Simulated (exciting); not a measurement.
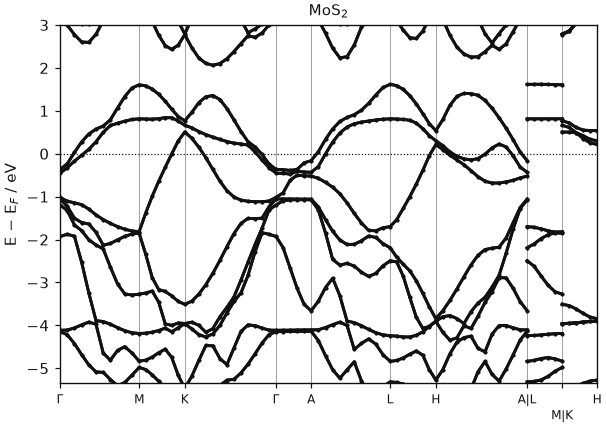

Band structure. Energies are counted from the Fermi level.

**Which Bravais lattice do the labels of the path belong to?**

A hexagonal (primitive) lattice: the path Γ–M–K–Γ–A–L–H–A|L–M|K–H runs through the special points of its Brillouin zone.

System: CdI2-type MoS$_{2}$, space group P-3m1, 3 atoms in the cell; a = 3.227 Å, c = 6.312 Å (hexagonal axes).

Level of theory: PBE, all-electron LAPW+lo, shipped species files, valence relativity iora*, spin-orbit coupling, no magnetisation, 7×7×3 k mesh, Fermi-Dirac smearing of 0.05 eV; code exciting sodium.

**Does this material conduct, going by its bands?**

A metal: 6 spinor bands cross the Fermi level along this path (the two partners of a degenerate pair count as two).

**By band count a gap could open at this filling. What closes it?**

The last band that the electron count would fill rises to 0.51 eV above the Fermi level at K, leaving holes there, and the next band dips to 0.47 eV below it between Γ and A, holding electrons: an overlap of 0.98 eV.

The k mesh is thin for a metal, so its Fermi level is uncertain by some hundredths of an eV. The usual form of MoS2 is the layered 2H or 3R polytype. Bands are joined in order of energy, so crossings between the computed points show as kinks or gaps.

Run time: the PBE band structure with spin-orbit coupling behind this (3 atoms in its input) needed 3.5 min (wall time) on one thread of Intel Xeon Platinum 8488C (Sapphire Rapids). Command: `OMP_NUM_THREADS=1 exciting_smp`. The host was shared, so the time is rough.
